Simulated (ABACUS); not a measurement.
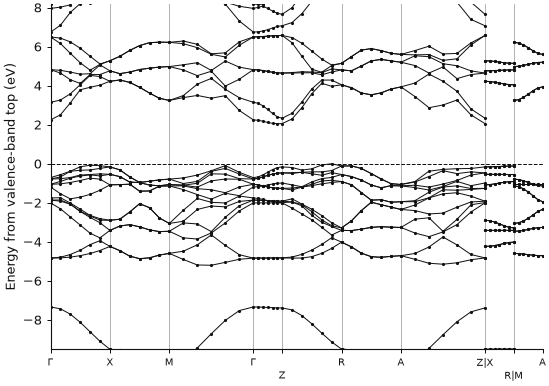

Band structure. Energies are counted from the top of the valence band. The path has few k points, so lines between them are rough.

**What lattice type does the k path imply?**

A primitive tetragonal lattice: the path Γ–X–M–Γ–Z–R–A–Z|X–R|M–A runs through the special points of its Brillouin zone.

Calculation on BiOBr, space group P4/nmm (No. 129), 6 atoms in the cell; a = 3.916 Å, c = 8.077 Å (tetragonal axes).

ABACUS 3.10.1; LDA, PseudoDojo NC SR 0.4.1 LDA stringent, no spin polarisation, no spin-orbit coupling, 1252 eV cutoff, Fermi-Dirac smearing of 0.05 eV.

**Metal, semiconductor or insulator, and what is the gap?**

The bands leave a gap. The gap along this path is 2.05 eV and indirect, from the valence-band top between Z and R to the conduction-band bottom between Γ and Z; the smallest direct gap is 2.22 eV, at Z. At Z the lowest conduction band lies only 0.01 eV higher.

**How much do the top valence band and the lowest conduction band disperse along the path?**

The top valence band spans 1.1 eV and the lowest conduction band 2.2 eV.

**What are the direct gaps at M, A and X?**

The direct gaps are 4.03 eV at M, 5.00 eV at A and 4.39 eV at X.

The density is read from an earlier self-consistent run, whose mesh may be coarse. Spin-orbit coupling is left out, which matters for Bi and Br.

Run time: the ABACUS run behind this (6 atoms in its input, one SCF iteration) took 81 s of wall time on 4 MPI ranks of Intel Xeon Platinum 8259CL (Skylake/Cascade Lake). Launch command: `OMP_NUM_THREADS=1 mpirun -np 4 abacus > log`. The host was shared with other jobs, which can slow a run.
